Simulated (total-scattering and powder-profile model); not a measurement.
# How small crystallites broaden the lines of BN

BN (space group R3m, No. 160); a = 2.502 Å and c = 10.119 Å (computed by DFT). The lines were simulated for X-rays of 0.6887 Å with everything equal but the crystallites: large ones, ones of 20 nm and 8 nm, and ones with a microstrain of 0.4 %. The left panel shows the shape that the simulation gives one line, without its neighbours; the right one shows the widths of all lines.

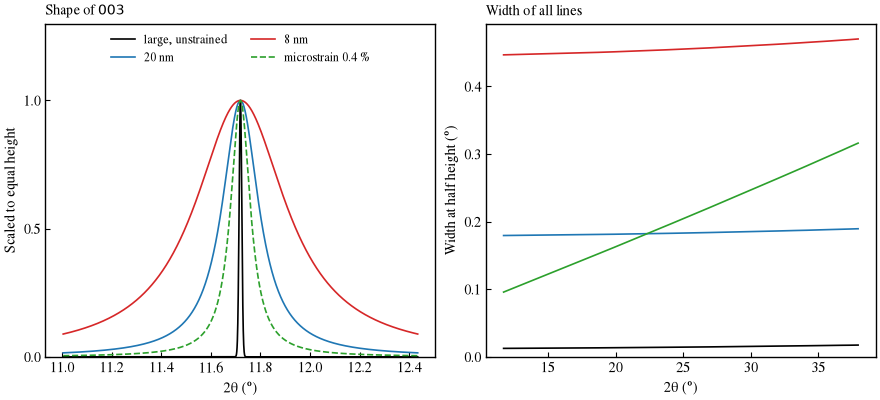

(003) at 11.7° is 0.013° wide for large, unstrained crystallites, which is the instrument's share, and 0.447° for crystallites of 8 nm. Scherrer's formula D = 0.9λ/(β cos θ), with the difference of 0.434° as β, gives 8.2 nm, close to the 8 nm put in. Microstrain, a spread of the lattice constants, broadens lines by 4ε tan θ and so acts most at high angles (0.096° to 0.316° wide over this range at 0.4 %), while the size broadens them by 1/cos θ, nearly evenly at low angles. That difference tells the two apart.
